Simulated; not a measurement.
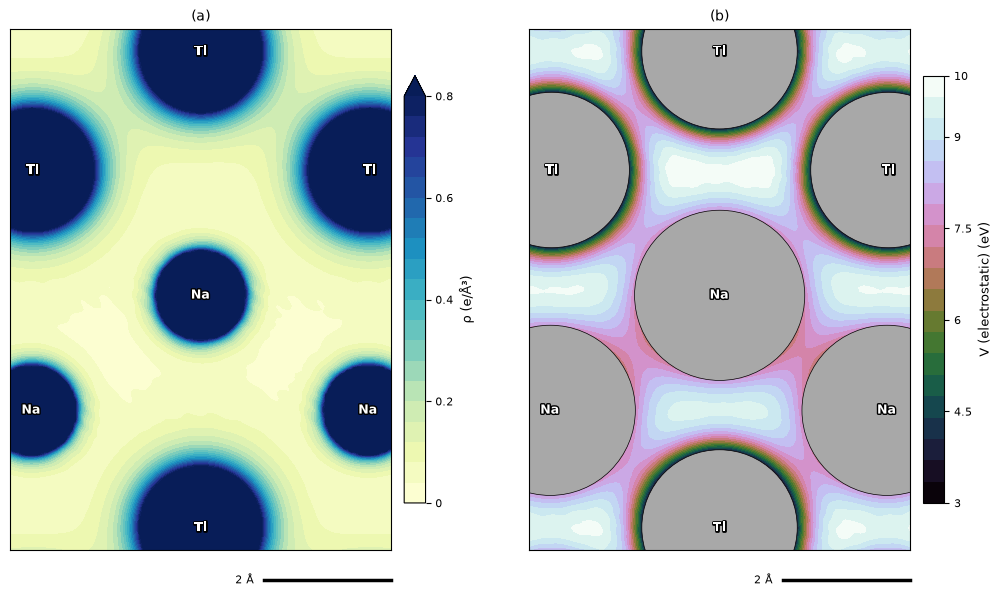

The picture shows: NaTl. (a) valence electron density; (b) electrostatic potential energy of an electron on the (011̄) plane of the conventional cell. Grey discs cover the atomic cores in the potential map.

Space group P1; changed on purpose from its base cell (atoms moved at random by about 0.05 A).

The calculation used an electronic-structure code, the program Kohn-Sham DFT of a periodic cell, PBE, built-in PAW.

The density is the valence pseudo-density of a PAW calculation; it isn't the true density close to the nuclei.

Input

```
crystal:
  lattice:
    - [0.0, 3.731, 3.731]
    - [3.731, 0.0, 3.731]
    - [3.731, 3.731, 0.0]
  atoms:
    - { symbol: Tl, position: [0.746309, 0.752198, 0.758702] }
    - { symbol: Tl, position: [0.500819, 0.500107, 0.50527] }
    - { symbol: Na, position: [0.004157, 0.008823, -0.007157] }
    - { symbol: Na, position: [0.242228, 0.264401, 0.237635] }
hamiltonian:
  xc: pbe
  pseudopotentials: { kind: paw }
kpoints:
  mp_grid: { grid: [6, 6, 6] }
scf:
  occupations: { method: fermi_dirac, width: 0.05 }
output:
  forces: true
  stress: true
  eigenvalues: true
  write_density: true
  write_potential: true
  elf: true
  volumetric_format: npy
```

Command:

```sh
dft run input.yaml --threads 2 --pin off --max-ram 5120MiB --backend cpu --events-out ev --progress --plain --runs-dir out
```

Below, planes, directions and counts refer to the conventional cell (a = 5.28 Å, b = 5.28 Å, c = 5.28 Å, α = 60.00°, β = 60.00°, γ = 60.00°).

Question: What does the map show?

Answer: The plane passes through Tl and Na nuclei. Na–Na (3.18 Å): ρ is about 0.03 e/Å³ halfway. Tl–Tl (3.24 Å): the density is about 0.17 e/Å³ at the midpoint. Na–Tl (3.20 Å): ρ is about 0.11 e/Å³ halfway, with its minimum of 0.07 e/Å³ about 1.2 Å from Na. Na–Tl (3.29 Å): the density is about 0.09 e/Å³ at the midpoint, with its minimum of 0.06 e/Å³ about 1.3 Å from Na. Between the atoms the lowest density in this plane is 0.03 e/Å³. Outside the cores the potential energy rises away from the atoms and is highest about 2.0 Å from the nearest atoms; its zero is arbitrary.

Question: Does the calculation make it a metal, or give it a gap?

Answer: It is gapless in this calculation (a metal or semimetal).

Cost: the PBE single point behind this (4 atoms in its input) took 13 s (wall time) on 2 threads of Arm Neoverse V2, with a peak memory of 0.49 GiB. The host was shared, so the time is rough. The program was a development build.
